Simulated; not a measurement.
# Bands of MoTeS along high-symmetry lines

A single layer of MoTeS with a hexagonal cell, 3.4 Å from its lowest to its highest nuclei, a = 3.367 Å in the plane. The plot shows bands computed with PBE (a plane-wave cutoff of 420 eV and 9 × 9 × 1 k-points). Zero is the top of the valence band.

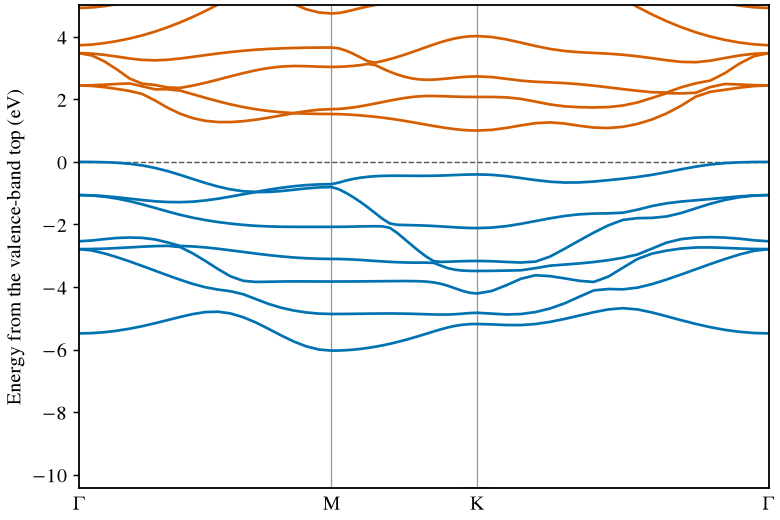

## Read from the plot

1. Where on the path does the valence band peak?
2. Where does the lowest empty state lie?
3. Is the gap on this path direct, and how large is it?

## Answers

1. At Γ.
2. At K.
3. Indirect, 1.00 eV; the smallest vertical gap is 1.40 eV.

PBE as a rule gives too small a gap, so the measured one is probably larger. Spin–orbit coupling is left out.

Run time: 3.7 s on 4 threads of Intel Xeon 6975P-C (Granite Rapids), shared host (SCF and bands, PBE, TeMoS, 3 atoms, k-mesh 9×9×1, cutoff 420 eV).
